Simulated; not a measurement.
# Si2Ni (Fm-3m): stress along the axis against strain, fitted and tested on a withheld row

System: Si2Ni (Fm-3m), 2 Si and 1 Ni in the cell. From the study “Si2Ni (Fm-3m) under uniaxial strain along [110]”.

Method: DFT PBEsol, scalar-relativistic, plane waves, PAW; PAW set soft_1. Settings shared by all rows: cutoff 420 eV. The runs are without spin polarisation, although Ni often carries a moment. The PAW files were made for PBE; the program adapts parts of them to the functional of the run, but their partial waves stay those of PBE, an approximation that was not tested in this session. Only the zone centre was solved, so an instability at another wavevector cannot show here.

Stress is positive in compression; energies are extrapolated to zero smearing, and E0 is that at rest; the edges not held and the atoms are relaxed in each cell; all runs use 16×16×16 k points and Methfessel-Paxton smearing of 0.2 eV.

Computed values, one withheld:

```csv
strain (%),stress along the axis (GPa)
-4,7.34
-3,5.24
-2,3.27
-1,?
0,0.00
1,-1.38
2,-2.66
3,-3.87
4,-4.98
```

Q: Choose a law, fit it, and give the withheld stress along the axis (strain = -1 %).

**Law.** Hooke's law makes the stress proportional to the strain at first, and higher-order elasticity bends the line, so a cubic is fitted; stress is positive in compression. In symbols, σ = c0 + c1 x + c2 x² + c3 x³, x in %, with stress along the axis in GPa.

**Fit.** Least squares on 8 rows gives c0 = 0.014722, c1 = -1.4728, c2 = 0.073209 and c3 = -0.0043054.

```csv
strain (%),computed,fit,computed − fit
-4,7.34,7.353,-0.013
-3,5.24,5.208,0.032
-2,3.27,3.288,-0.018
0,0.00,0.015,-0.015
1,-1.38,-1.389,0.009
2,-2.66,-2.672,0.012
3,-3.87,-3.861,-0.009
4,-4.98,-4.981,0.001
```

The slope at zero strain gives a Young’s modulus of −100 c1 = 147 GPa along [110].

**Prediction.** At strain = -1 % the law predicts 1.565 GPa. The computed value is 1.54 GPa, 0.025 below the prediction (1.6 % of it). The row lies between fitted rows, so this is an interpolation. The miss is 1.6 times the rms residual of the fit, 0.016.

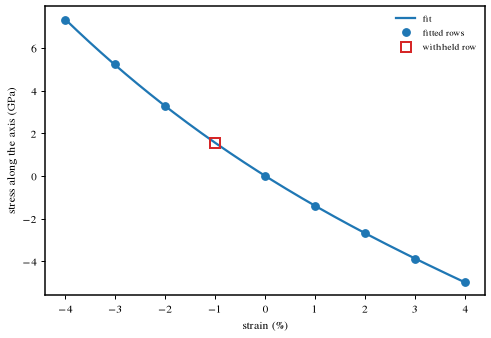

The rows, the fitted law and the withheld row.

Measured cost of this study's runs, whether or not they are used above (PBEsol, Si2Ni, 3 atoms, cutoff 420 eV), all on 4 threads of Arm Neoverse V2, shared host:

| run | k-mesh | runs | wall time |
| --- | --- | --- | --- |
| cell relaxation | 14×14×14 | 1 | 4.2 s |
| cell relaxation | 16×16×16 | 9 | 5.1 to 28 s each |
| DFPT phonons | 16×16×16 | 9 | 16 to 91 s each |

[Logs are printed without paths, hosts, clocks, repeated set-up lines and the standing remarks that a program may print on its own settings, such as how far it seeks lower states.]

[Hosts, paths, dates, database ids (printed as entryN), source tags and the programs' standing remarks are cut or masked in the printed files.]
